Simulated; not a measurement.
# Relaxation around a Na interstitial in LiF

A Na interstitial in LiF, a crystal with space group Fm3̄m: charge state +1, in a supercell of 55 atoms. The atoms were relaxed with PBEsol.

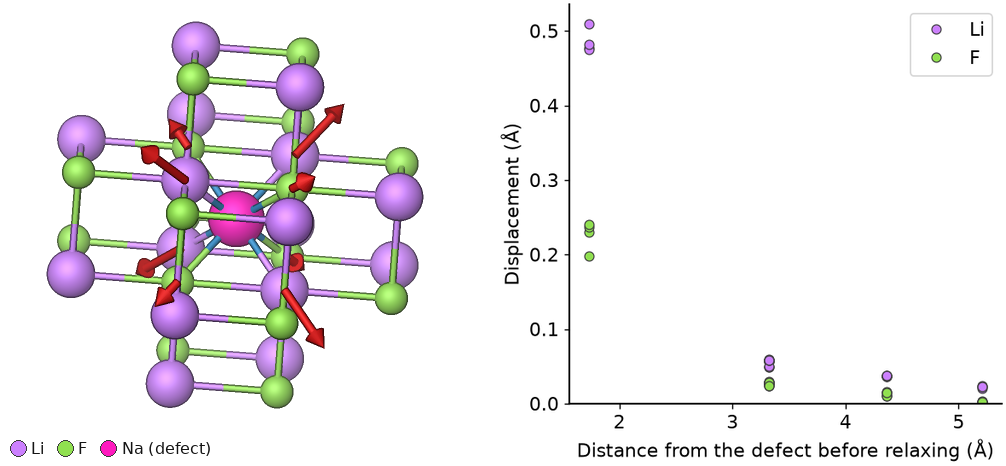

Left: the surroundings of the defect before relaxing, with arrows 3 times as long as the displacements. Right: how far each other atom moves.

The nearest neighbours of the Na atom are four F and four Li. Their distance from it grows from 1.73 to 2.09 Å on average. They don't all do so alike: afterwards they lie between 1.96 and 2.23 Å away. The largest displacement of another atom is 0.51 Å; beyond 4.2 Å, half the shortest distance between a defect and its periodic image, no atom moves by more than 0.04 Å.

Cost of the run (relaxation of atoms, PBEsol, NaLi27F27, 55 atoms, charge +1, k-mesh 1×1×1, cutoff 420 eV): 26 s of wall time on 4 threads of Arm Neoverse V1, shared host.
